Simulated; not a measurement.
Run report: CH$_{5}$Si$_{14}$, geometry relaxation (part 1 of 5)

The run: geometry relaxation of CH$_{5}$Si$_{14}$ (slab, 40 atoms in the cell). Method and program: DFT PBE+D3(BJ), scalar-relativistic, plane waves, PAW, no spin polarisation.

The structure derives from an entry of the Crystallography Open Database. The input holds or restrains some coordinates. Forces given for the steps count only the free coordinates.

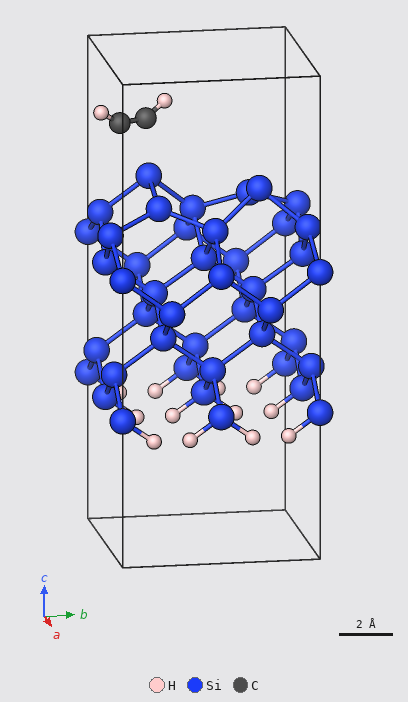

**Figure 1.** The structure as given in the input (ball-and-stick view of the cell of the calculation, with the vacuum cut short, seen slightly off an axis). An atom can appear more than once, as a periodic image.

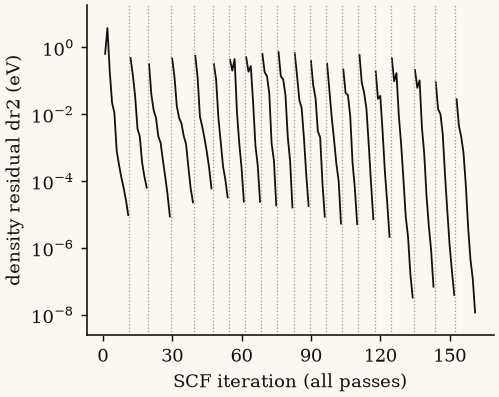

**Figure 2.** Convergence of the self-consistent field: density residual dr2 against the SCF iteration. The dotted lines part the SCF passes of the relaxation: geometry steps, rejected trials and re-solves on a re-selected basis. The 20 passes take 7 to 11 iterations each, 161 in all.

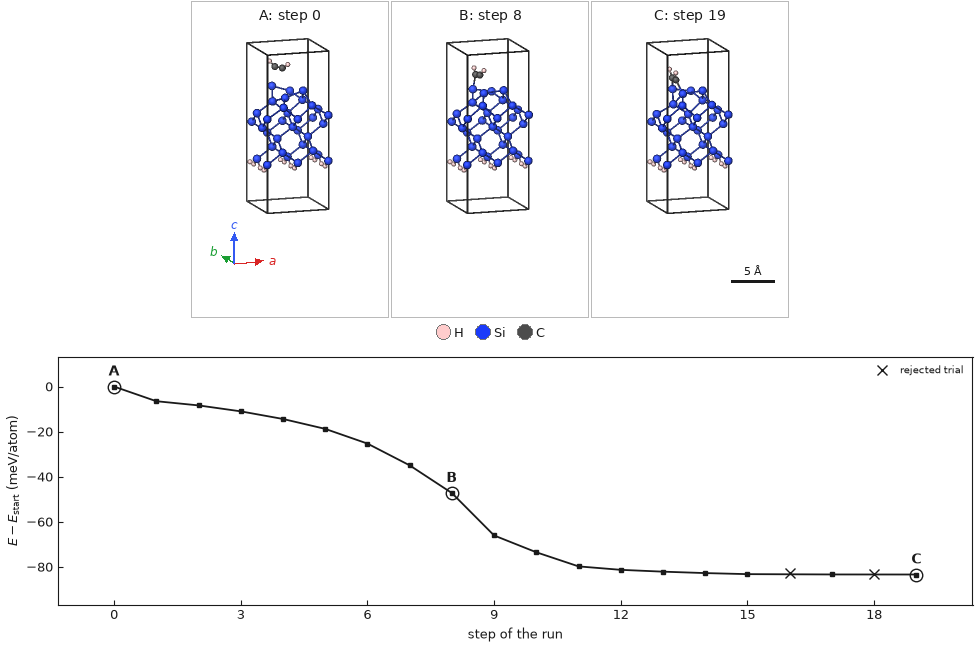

**Figure 3.** Frames of the restrained relaxation (ball-and-stick view of the cell of the calculation, with the vacuum cut short (origin shifted), seen slightly off an axis) above the curves, on which the letters mark them (the first geometry is step 0 here and step 1 in the log).

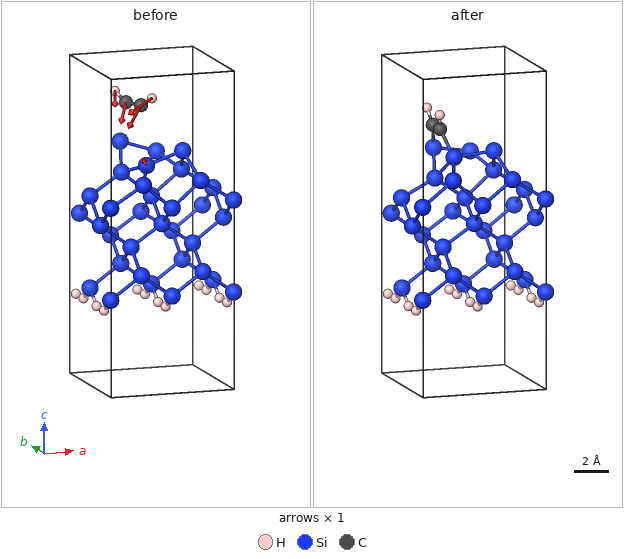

**Figure 4.** Before (left) and after (right) the restrained relaxation, at one scale (ball-and-stick view of the cell of the calculation, with the vacuum cut short (origin shifted), seen slightly off an axis). The red arrows give the displacements, at true length. The atom that moves furthest is H39 (2.19 Å). Largest moves by element: H 2.19 Å, C 2.09 Å, Si 0.56 Å. The cell stays as it was. Among the contacts that change: Si34–C37 4.050 → 1.922 Å, Si33–C38 2.385 → 1.916 Å, C37–C38 1.250 → 1.360 Å, Si30–Si34 2.341 → 2.443 Å. New bonds form: Si34–C37 (4.05 → 1.92 Å). Among the angles that change: C38–C37–H39 148.6° → 117.4°, C37–C38–H40 148.6° → 118.1°, Si33–Si29–Si34 111.9° → 93.0°. The energy falls by 83.4 meV per atom in 19 geometry steps. The largest force component goes from 1.8 to 0.023 eV/Å. The line search rejected the trial steps at points 16, 18 (counted from 0) and went back. (Atoms are counted from 1 in the order of the input.)

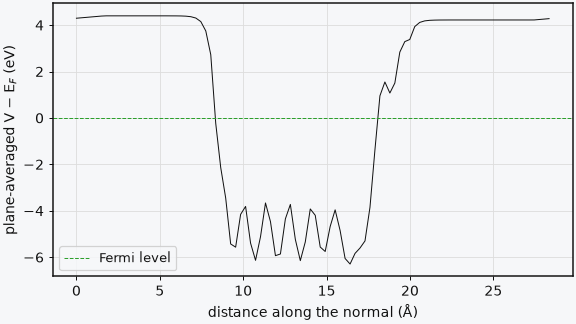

**Figure 5.** Plane average of the electrostatic potential energy of an electron across the cell, from the Fermi level. The vacuum level lies 4.22 eV above the Fermi level on the upper side and 4.40 eV on the lower.

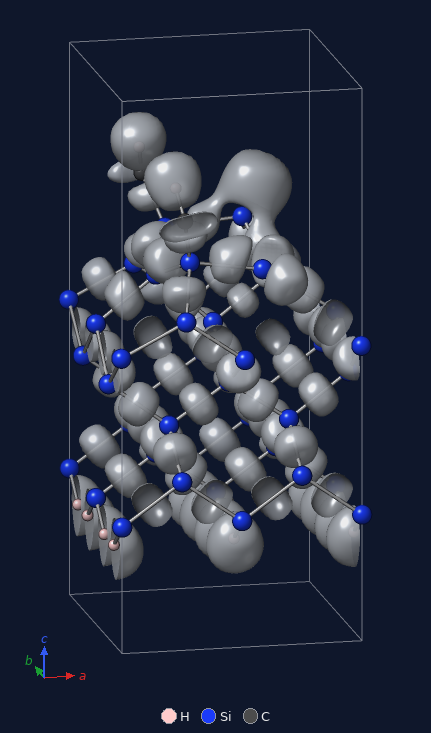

**Figure 6.** Isosurface of the ELF at 0.8 (grey), seen slightly off an axis. Only the valence region is drawn (cores and ρ < 0.01 e/Å³ removed). Sticks mark near contacts. Values along the shortest contacts: C–C (1.36 Å): the ELF peaks at about 0.90 between the atoms (a double or triple bond). Core electrons are frozen (PAW), so the fields are smoothed inside the atomic spheres.

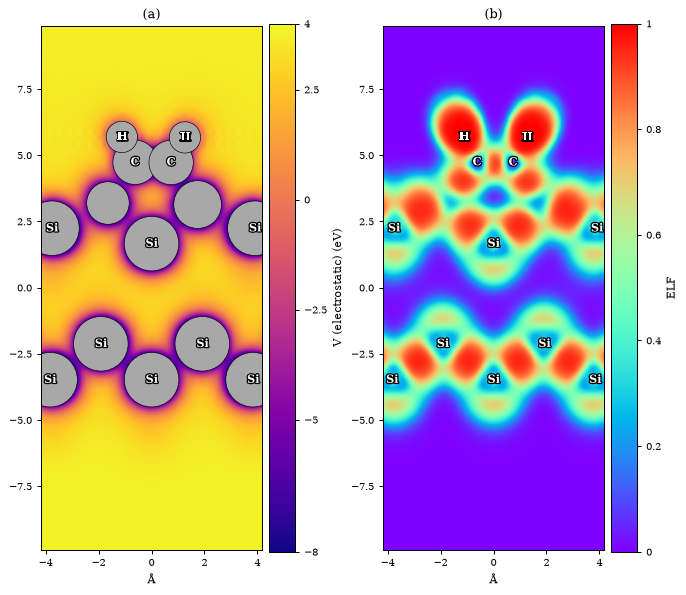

**Figure 7.** (a) electrostatic potential (local pseudopotential plus Hartree) felt by an electron; (b) electron localisation function on the (100) plane of the calculation cell, a cut from vacuum to vacuum. Grey discs, where drawn, cover atomic cores. The section cuts through Si, C and H sites. C–H (1.10 Å): the ELF climbs to about 1 towards the hydrogen; a covalent bond by its length. C–C (1.36 Å): the ELF peaks at about 0.90 between the atoms (a double or triple bond). Si–Si (2.35 Å): the ELF peaks at about 0.95 between the atoms, which marks a covalent bond.

These pictures come from the run below.

## Input file
```yaml
crystal:
  lattice:
    - [7.6671912071, 0.0, 0.0]
    - [0.0, 7.6671912071, 0.0]
    - [0.0, 0.0, 28.6426103428]
  atoms:
    - { symbol: H, position: [0.5, 0.3413258562, 0.2967606617] }
    - { symbol: H, position: [0.5, 0.6586741438, 0.2967606617] }
    - { symbol: H, position: [0.5, 0.8413258562, 0.2967606617] }
    - { symbol: H, position: [0.5, 0.1586741438, 0.2967606617] }
    - { symbol: H, position: [0.0, 0.6586741438, 0.2967606617] }
    - { symbol: H, position: [0.0, 0.3413258562, 0.2967606617] }
    - { symbol: H, position: [0.0, 0.1586741438, 0.2967606617] }
    - { symbol: H, position: [0.0, 0.8413258562, 0.2967606617] }
    - { symbol: Si, position: [0.5, 0.5, 0.3267972398] }
    - { symbol: Si, position: [0.5, 0.0, 0.3267972398] }
    - { symbol: Si, position: [0.0, 0.5, 0.3267972398] }
    - { symbol: Si, position: [0.0, 0.0, 0.3267972398] }
    - { symbol: Si, position: [0.75, 0.5, 0.3741176728] }
    - { symbol: Si, position: [0.75, 0.0, 0.3741176728] }
    - { symbol: Si, position: [0.25, 0.5, 0.3741176728] }
    - { symbol: Si, position: [0.25, 0.0, 0.3741176728] }
    - { symbol: Si, position: [0.75, 0.75, 0.4214381058] }
    - { symbol: Si, position: [0.75, 0.25, 0.4214381058] }
    - { symbol: Si, position: [0.25, 0.75, 0.4214381058] }
    - { symbol: Si, position: [0.25, 0.25, 0.4214381058] }
    - { symbol: Si, position: [0.0013273795, 0.75, 0.4712515018] }
    - { symbol: Si, position: [-0.0013273795, 0.25, 0.4712515018] }
    - { symbol: Si, position: [0.5012195402, 0.75, 0.4664430022] }
    - { symbol: Si, position: [0.4987804598, 0.25, 0.4664430022] }
    - { symbol: Si, position: [0.0, 0.0, 0.5205595005] }
    - { symbol: Si, position: [0.0, 0.5, 0.5205595005] }
    - { symbol: Si, position: [0.5, 0.0, 0.5123798961] }
    - { symbol: Si, position: [0.5, 0.5, 0.5123798961] }
    - { symbol: Si, position: [0.2614780175, 0.0155182396, 0.5652812882] }
    - { symbol: Si, position: [0.2614780175, 0.4844817604, 0.5652812882] }
    - { symbol: Si, position: [0.7385219825, -0.0155182396, 0.5652812882] }
    - { symbol: Si, position: [0.7385219825, 0.5155182396, 0.5652812882] }
    - { symbol: Si, position: [0.329679467, 0.25, 0.6172219791] }
    - { symbol: Si, position: [0.3763134333, 0.75, 0.5914111663] }
    - { symbol: Si, position: [0.6236865667, 0.25, 0.5914111663] }
    - { symbol: Si, position: [0.670320533, 0.75, 0.6172219791] }
    - { symbol: C, position: [0.443226489, 0.0833333333, 0.699616704] }
    - { symbol: C, position: [0.3688300464, 0.2284012759, 0.699616704] }
    - { symbol: H, position: [0.4967919277, -0.0211155853, 0.7188188645] }
    - { symbol: H, position: [0.3152646077, 0.3328501945, 0.7188188645] }
basis:
  ecutwfc: 420
kpoints:
  mp_grid: { grid: [4, 4, 1] }
hamiltonian:
  xc: pbe
  dispersion: d3bj
scf:
  occupations: { method: gaussian, width: 0.05 }
output:
  forces: true
  eigenvalues: true
  write_density: true
  write_potential: true
  elf: true
  volumetric_format: npy
relax:
  adjacent_minimum: "off"
  f_tol: 0.03
  max_steps: 70
  constraints:
    - { sites: [0, 1, 2, 3, 4, 5, 6, 7, 8, 9, 10, 11, 12, 13, 14, 15, 16, 17, 18, 19] }
efield:
  axis: 3
  dipole_correction: true
```

Run as:
```bash
dft run input.yaml --threads 8 --pin off --max-ram 22528MiB --backend cpu --events-out ev --progress --plain --runs-dir out
```

## The program's output
```
Engine: dft, aarch64-unknown-linux-gnu
Pseudopotentials: kind: paw
Pseudopotential: H, paw, valence charge 1, recommended cutoff 420 eV (normal), H.paw
Pseudopotential: Si, paw, valence charge 4, recommended cutoff 420 eV (normal), Si.paw
Pseudopotential: C, paw, valence charge 4, recommended cutoff 420 eV (normal), C.paw
Functional definition: PBE
  parameter kappa = 0.804
  parameter beta = 0.06672455060314922
  exchange = pbe_x(kappa = kappa, mu = beta*pi^2/3)
  correlation = pbe_c(beta = beta)
Crystal: 40 atoms, lattice volume = 1683.779 Å³
Basis set: ecut = 420 eV, 32851 PW (Γ), exchange–correlation on 108×108×384 points (8 copies of the dense FFT grid, shifted against one another)
Bands: 105, of which v1, the nominal top of the filled ones, is band 65 counted from 1 (64 counted from 0)
Symmetry: 1 space group operations
Space group: P1 (ITA 1), of the structure as read, at distance tolerance 1.2e-4 Å
k-points: 10 of 16 (time reversal used)
Non-local potential: H, projectors of the file, l = 0: 2, l = 1: 1
Non-local potential: Si, projectors of the file, l = 0: 2, l = 1: 2, l = 2: 2
Non-local potential: C, projectors of the file, l = 0: 2, l = 1: 2, l = 2: 1
PAW form: soft (Blöchl's): semilocal exchange-correlation on the pseudo side does not see the compensation charge
PAW one-centre angular grid: H, 110 points (default); XC on 64 Gauss nodes
PAW one-centre angular grid: Si, 110 points (default); XC on 64 Gauss nodes
PAW one-centre angular grid: C, 110 points (default); XC on 64 Gauss nodes
Initial density: superposition of atomic densities (neutral atoms: chi_scale 0, normalization atom), corrected by the library's trained network
Initial wavefunctions: pseudopotential atomic-orbital guess
Functional: x = pbe(κ = 0.804, μ = 0.2195149727645171), c = pbe(β = 0.06672455060314922)
SCF iter   1: F=—  HF=-18461.299012 eV  |F-HF|=—  |Δ(HF+E_count)|=         —  Δρ=3.80e-3  dr2=6.44e-1  ethr=1.77e-3  p=-0.164 e·Å  D=-1.77e-2 V/Å  ΔV_dip=0.51 eV  dr2_dipole=5.98e-2  V_vac-E_F(+/−)=4.54/4.03 eV  ⟨swp⟩=7.8  Hψ=5890  notcnv=0  defer=150
efield: sawtooth ramp at fractional position 0.9578 (placed from the atoms, in the widest stretch of the axis that holds none; the zero of the levels goes with the place), width 0.1000; the density the first Hamiltonian is built on has a dipole p = -0.164 e·Å; the dipole correction subtracts the counter field D = -1.77e-2 V/Å, which shifts the + side's vacuum level by +0.51 eV against the − side's; the planar-averaged density in the ramp window peaks in size at 1.8e-5 e/Å³
preconditioner: auto → LDOS  [insulator: Δε(μ)=0.137 eV  Ē_g=8.357 eV  σ=0.050 eV  W_gap=0.94  n_scr=156 (ndim 8)  ℏωp=10.3 eV  f_vac=0.554  D(μ)=0.67/eV (n_scr^D=2)  ε∞_Penn≈2.5  β→1.0]
SCF iter   2: F=—  HF=-18461.747946 eV  |F-HF|=—  |Δ(HF+E_count)|=   4.49e-1  Δρ=4.19e-3  dr2=3.78e0  ethr=4.96e-4  p=0.512 e·Å  D=5.50e-2 V/Å  ΔV_dip=-1.58 eV  dr2_dipole=8.38e-1  V_vac-E_F(+/−)=4.11/5.68 eV  ⟨swp⟩=3.3  Hψ=1977  notcnv=0  defer=343  recentre
SCF iter   3: F=—  HF=-18461.239046 eV  |F-HF|=—  |Δ(HF+E_count)|=   5.09e-1  Δρ=2.17e-3  dr2=1.92e-1  ethr=4.96e-4  p=-0.033 e·Å  D=-3.51e-3 V/Å  ΔV_dip=0.10 eV  dr2_dipole=3.01e-3  V_vac-E_F(+/−)=4.38/4.28 eV  ⟨swp⟩=3.2  Hψ=1886  notcnv=0  defer=295
SCF iter   4: F=—  HF=-18461.213438 eV  |F-HF|=—  |Δ(HF+E_count)|=   2.56e-2  Δρ=6.24e-4  dr2=2.21e-2  ethr=1.47e-4  p=0.060 e·Å  D=6.49e-3 V/Å  ΔV_dip=-0.19 eV  dr2_dipole=8.23e-4  V_vac-E_F(+/−)=4.17/4.35 eV  ⟨swp⟩=2.2  Hψ=1632  notcnv=0  defer=343
SCF iter   5: F=—  HF=-18461.212409 eV  |F-HF|=—  |Δ(HF+E_count)|=   1.03e-3  Δρ=3.74e-4  dr2=1.11e-2  ethr=1.70e-5  p=0.074 e·Å  D=7.96e-3 V/Å  ΔV_dip=-0.23 eV  dr2_dipole=5.63e-5  V_vac-E_F(+/−)=4.14/4.37 eV  ⟨swp⟩=2.0  Hψ=1242  notcnv=0  defer=343
SCF iter   6: F=—  HF=-18461.211207 eV  |F-HF|=—  |Δ(HF+E_count)|=   1.20e-3  Δρ=1.58e-4  dr2=8.10e-4  ethr=8.56e-6  p=0.080 e·Å  D=8.63e-3 V/Å  ΔV_dip=-0.25 eV  dr2_dipole=2.75e-7  V_vac-E_F(+/−)=4.13/4.38 eV  ⟨swp⟩=2.2  Hψ=1270  notcnv=0  defer=343
SCF iter   7: F=—  HF=-18461.211450 eV  |F-HF|=—  |Δ(HF+E_count)|=   2.43e-4  Δρ=8.65e-5  dr2=3.06e-4  ethr=6.23e-7  p=0.082 e·Å  D=8.85e-3 V/Å  ΔV_dip=-0.25 eV  dr2_dipole=5.43e-7  V_vac-E_F(+/−)=4.13/4.38 eV  ⟨swp⟩=2.1  Hψ=1154  notcnv=0  defer=343
SCF iter   8: F=—  HF=-18461.211414 eV  |F-HF|=—  |Δ(HF+E_count)|=   3.64e-5  Δρ=5.63e-5  dr2=1.30e-4  ethr=2.35e-7  p=0.082 e·Å  D=8.85e-3 V/Å  ΔV_dip=-0.25 eV  dr2_dipole=4.08e-7  V_vac-E_F(+/−)=4.13/4.38 eV  ⟨swp⟩=2.2  Hψ=1148  notcnv=0  defer=343
SCF iter   9: F=—  HF=-18461.211400 eV  |F-HF|=—  |Δ(HF+E_count)|=   1.40e-5  Δρ=4.00e-5  dr2=6.26e-5  ethr=1.00e-7  p=0.083 e·Å  D=8.89e-3 V/Å  ΔV_dip=-0.25 eV  dr2_dipole=1.49e-7  V_vac-E_F(+/−)=4.13/4.38 eV  ⟨swp⟩=2.2  Hψ=1071  notcnv=0  defer=343
SCF iter  10: F=—  HF=-18461.211405 eV  |F-HF|=—  |Δ(HF+E_count)|=   5.69e-6  Δρ=2.87e-5  dr2=2.73e-5  ethr=4.81e-8  p=0.083 e·Å  D=8.93e-3 V/Å  ΔV_dip=-0.26 eV  dr2_dipole=9.53e-9  V_vac-E_F(+/−)=4.13/4.38 eV  ⟨swp⟩=2.0  Hψ=1047  notcnv=0  defer=343
SCF iter  11: F=-18461.211420 eV  HF=-18461.211420 eV  |F-HF|=3.63e-7  |Δ(HF+E_count)|=   1.48e-5  Δρ=1.80e-5  dr2=9.54e-6  ethr=1.73e-8  p=0.083 e·Å  D=8.88e-3 V/Å  ΔV_dip=-0.25 eV  dr2_dipole=4.37e-7  V_vac-E_F(+/−)=4.13/4.38 eV  ⟨swp⟩=29.1  Hψ=12396  notcnv=0
WARN: dispersion: an atom stands within reach of a switch of its C6 between two reference coordination numbers of its element: through that C6 alone, e_disp changes by 0.025 eV or more while the distances to its neighbours run over a stretch of 0.05 Å that contains this geometry (sites counted from 0 in the run's list of atoms or, in a supercell that it derives, in that cell's: here a list of 40) — site 32 (Si): coordination number 3.458 (about 3.27 to 3.65 with every neighbour 0.05 Å farther or nearer), switch near 3.404 between the references 3.868 (weight 0.60) and 2.941 (weight 0.40), e_disp changing by some 0.03 eV; site 33 (Si): coordination number 3.309 (about 3.16 to 3.46 with every neighbour 0.05 Å farther or nearer), switch near 3.404 between the references 2.941 (weight 0.67) and 3.868 (weight 0.33), e_disp changing by some 0.03 eV; site 34 (Si): coordination number 3.315 (about 3.17 to 3.46 with every neighbour 0.05 Å farther or nearer), switch near 3.404 between the references 2.941 (weight 0.66) and 3.868 (weight 0.34), e_disp changing by some 0.03 eV; some 0.08 eV in sum. This is how the published method behaves, and the energy and the forces stay consistent. Where you compare this geometry's total energy with another's, compare their components.e_disp too, and, where the geometries are yours to choose, keep both on one side of the switch, which a site's coordination number tells: a relaxation that ends in reach of it can search the other side under relax.adjacent_minimum: search, except where no move that the cell, the constraints and the symmetry allow carries the atom there
SCF 1 converged in 11 iterations: F = -18461.211420 eV  dr2 = 9.54e-6
  greatest PAW one-centre occupation: 0.691 electrons in one spin orbital (limit 2), on the C atom at site 36 (counted from 0), in its partial waves of l = 0
relax step   1: F+E_penalty+E_count = -18461.21141980 eV  Δ(F+E_penalty+E_count) = +0.000e0 eV  max|allowed force component| = 1.792e0 eV/Å  Δτ_max = 0.0000 Å  (11 SCF iters, dr2 threshold 2.25e-5 eV, accepted)
Initial density: handed on by an earlier stage of this run
Initial wavefunctions: those handed on with the density
iter 1 solved again at ethr=3.61e-4 eV; its pass at ethr=3.10e-3 eV (dr2=4.69e-1 eV) is discarded
```

Cost: the PBE+D3(BJ) relaxation behind this (40 atoms in its input) took 24 min of wall time on 8 threads of Arm Neoverse N1, with a peak memory of 6 GiB. The host was shared, so the time is rough. The program was a development build.
